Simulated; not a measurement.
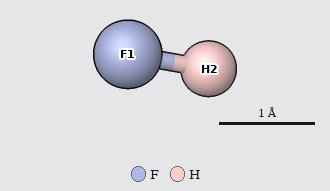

*The starting structure (ball-and-stick view, seen at a tilt; atoms are numbered from 1 in the order of the input).*

Bond lengths as drawn: F–H 0.93 Å.

# Run report: HF, geometry relaxation

- system: HF
- method: RKS PBE0-D4/def2-TZVP

Figures and captions count atoms from 1; the log counts them from 0 in places.

The input:
```yaml
crystal:
  periodic: [false, false, false]
  atoms:
    - {symbol: F, position_ang: [2.651222, 0.470998, -0.660590]}
    - {symbol: H, position_ang: [1.931743, 0.427380, -1.242827]}
basis:
  gaussian: {orbitals: def2-TZVP}
hamiltonian: {xc: pbe0, dispersion: d4}
relax: {f_tol: 0.005, max_steps: 200}
```

Run on 8 threads of Intel Xeon @ 2.50GHz, 180 GiB of memory available, shared host.

Run as:
```bash
dft run in.yaml --threads 8 --pin off --events-out ev --progress --plain --max-ram 19148MiB
```

The program's output:
```
Functional definition: PBE0
  name "PBE0"
  cite "Adamo & Barone, J. Chem. Phys. 110, 6158 (1999) doi:10.1063/1.478522"
  cite "Perdew, Burke & Ernzerhof, Phys. Rev. Lett. 77, 3865 (1996) doi:10.1103/PhysRevLett.77.3865"
  parent pbe
  parameter a = 0.25
  parameter kappa = 0.804
  parameter beta = 0.06672455060314922
  exchange = (1 - a)*pbe_x(kappa = kappa, mu = beta*pi^2/3) + a*exact_x
  correlation = pbe_c(beta = beta)
200 factors; their error is unknown
mean field evaluation 1: about -2730.4207 eV, gradient 3.2e1 eV
mean field evaluation 2: about -2729.1427 eV, gradient 4.6e1 eV
mean field evaluation 4: about -2731.7877 eV, gradient 1.2e-1 eV
mean field evaluation 8: about -2731.8004 eV, gradient 1.2e-2 eV
mean field -2731.80042462 eV, -100.3918139238 hartree, gradient 6.9e-6 eV, S^2 0.000000; 0 other end points of the search recorded, 0 dependent functions left out
the calculation of the forces begins
reference -2731.80043315 eV, -100.3918142374 hartree; 5, 5 occupied and 32, 32 virtual orbitals, 200 factors
relax step   1: F+E_penalty+E_count = -2731.80194005 eV  Δ(F+E_penalty+E_count) = +0.000e0 eV  max|allowed force component| = 3.005e-1 eV/Å  Δτ_max = 0.0000 Å  (21 SCF iters, accepted)
these checks for a lower state are left out or cut short: starts, cluster_reference, orbital_swaps, neighbouring_geometries, increment
200 factors; their error is unknown
mean field evaluation 16: about -2731.7890 eV, gradient 3.2e-4 eV
mean field -2731.80164641 eV, -100.3918588240 hartree, gradient 2.5e-5 eV, S^2 0.000000; 0 other end points of the search recorded, 0 dependent functions left out
the calculation of the forces begins
reference -2731.80165487 eV, -100.3918591348 hartree; 5, 5 occupied and 32, 32 virtual orbitals, 200 factors
relax step   2: F+E_penalty+E_count = -2731.80316014 eV  Δ(F+E_penalty+E_count) = -1.220e-3 eV  max|allowed force component| = 6.216e-2 eV/Å  Δτ_max = 0.0026 Å  (25 SCF iters, accepted)
these checks for a lower state are left out or cut short: starts, cluster_reference, orbital_swaps, neighbouring_geometries, increment
200 factors; their error is unknown
mean field -2731.80169996 eV, -100.3918607918 hartree, gradient 2.5e-5 eV, S^2 0.000000; 0 other end points of the search recorded, 0 dependent functions left out
the calculation of the forces begins
reference -2731.80170840 eV, -100.3918611019 hartree; 5, 5 occupied and 32, 32 virtual orbitals, 200 factors
relax step   3: F+E_penalty+E_count = -2731.80321325 eV  Δ(F+E_penalty+E_count) = -5.310e-5 eV  max|allowed force component| = 1.058e-3 eV/Å  Δτ_max = 0.0007 Å  (25 SCF iters, accepted)
200 factors; their error is unknown
mean field evaluation 32: about -2731.7890 eV, gradient 2.0e-5 eV
```

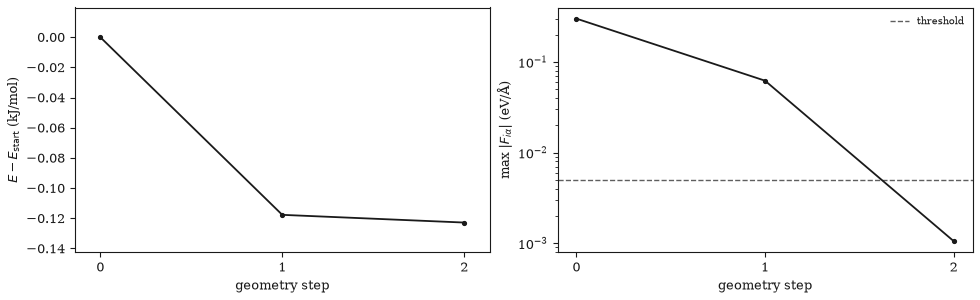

*Progress of the relaxation, step by step (the first geometry is step 0 here and step 1 in the log).*

No atom moves by more than 0.005 Å after the best rigid fit. Among the contacts that change: F1–H2 0.927 → 0.920 Å. Over 2 geometry steps the energy falls by 0.12 kJ/mol. Largest force component: 0.3 eV/Å at the start, 0.0011 eV/Å at the end. (Atoms are counted from 1 in the order of the input.)

```
mean field -2731.80169996 eV, -100.3918607918 hartree, gradient 2.5e-5 eV, S^2 0.000000; 1 other end points of the search recorded, 0 dependent functions left out
the calculation of the forces begins
reference -2731.80170840 eV, -100.3918611019 hartree; 5, 5 occupied and 32, 32 virtual orbitals, 200 factors
Total energy: -2731.80322168 eV, -100.3919167141 hartree
Atom 0 at     2.648679     0.470844    -0.662648 Å, force     0.001058     0.000064     0.000856 eV/Å
Atom 1 at     1.934286     0.427534    -1.240769 Å, force    -0.001058    -0.000064    -0.000856 eV/Å
Dipole moment:    -0.311229    -0.018868    -0.251862 e Å
```

Trajectory as extended XYZ (Å, eV, eV/Å), 3 frames, from step=1 to step=3:
```
2
Properties=species:S:1:pos:R:3:forces:R:3 step=1 energy=-2731.80194
F     2.6512    0.4710   -0.6606   -0.3005  -0.0182  -0.2432
H     1.9317    0.4274   -1.2428    0.3005   0.0182   0.2432
2
Properties=species:S:1:pos:R:3:forces:R:3 step=2 energy=-2731.80316
F     2.6492    0.4709   -0.6622   -0.0622  -0.0038  -0.0503
H     1.9338    0.4275   -1.2412    0.0622   0.0038   0.0503
2
Properties=species:S:1:pos:R:3:forces:R:3 step=3 energy=-2731.80321
F     2.6487    0.4708   -0.6626    0.0011   0.0001   0.0009
H     1.9343    0.4275   -1.2408   -0.0011  -0.0001  -0.0009
```

Results in brief:

- outcome: converged
- total energy: −2731.8032 eV
- mean-field energy: −2731.8017 eV
- dispersion energy: −0.0015 eV
- SCF solution under orbital rotations: stable
- largest force (length of the vector) at the end: 0.001 eV/Å
- dipole moment: 1.93 D
- wall time: 1.9 s (CPU time 3.4 s)
- peak memory: 0.55 GiB
